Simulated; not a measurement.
# Simulated emission lines of MgH₄Cl₂O₈

MgH₄Cl₂O₈ in the monoclinic space group P2₁/c; a = 6.678 Å, b = 5.826 Å, c = 9.950 Å and β = 97.5°. Computed with r²SCAN (a plane-wave cutoff of 500 eV and 4 × 4 × 2 k-points); the density of states was taken on 6 × 6 × 4 k-points. Each emission line was made from the density of states around the emitting atom, broadened by 0.5 eV (Gaussian, full width) and by the core hole's lifetime, without transition matrix elements; energies count from the valence-band top, not from the core level.

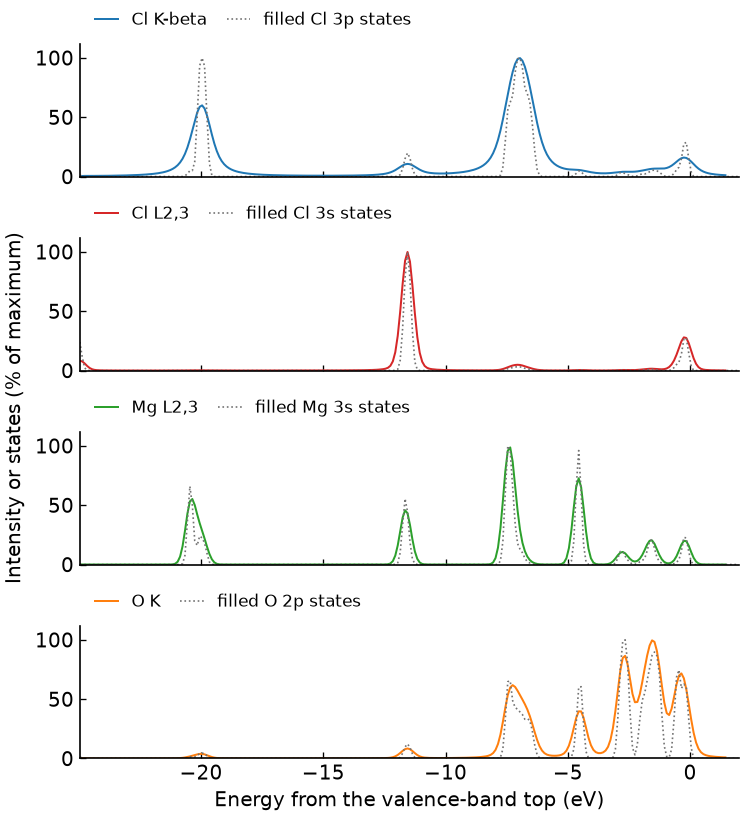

Maxima of at least 15 % of a line's height: Cl K-beta at −20.0 eV (60 %), −7.0 eV (100 %) and −0.2 eV (16 %); Cl L2,3 at −11.6 eV (100 %) and −0.2 eV (28 %); O K at −7.3 eV (62 %), −4.5 eV (40 %), −2.7 eV (87 %), −1.5 eV (100 %) and −0.4 eV (72 %). Each line shows only some of the states around its own atom: Cl K-beta the p states of Cl; Cl L2,3 the s and d states of Cl (this run's projection holds Cl 3s alone); Mg L2,3 the s and d states of Mg (this run's projection holds Mg 3s alone); O K the p states of O.

The run says nothing on whether this crystal structure is the stable one.

Cost of the run (SCF, bands and DOS, r2SCAN, MgH4Cl2O8, 30 atoms, k-mesh 4×4×2, cutoff 500 eV, dense mesh 6×6×4): 2.4 min of wall time on 4 threads of Arm Neoverse V2, shared host.
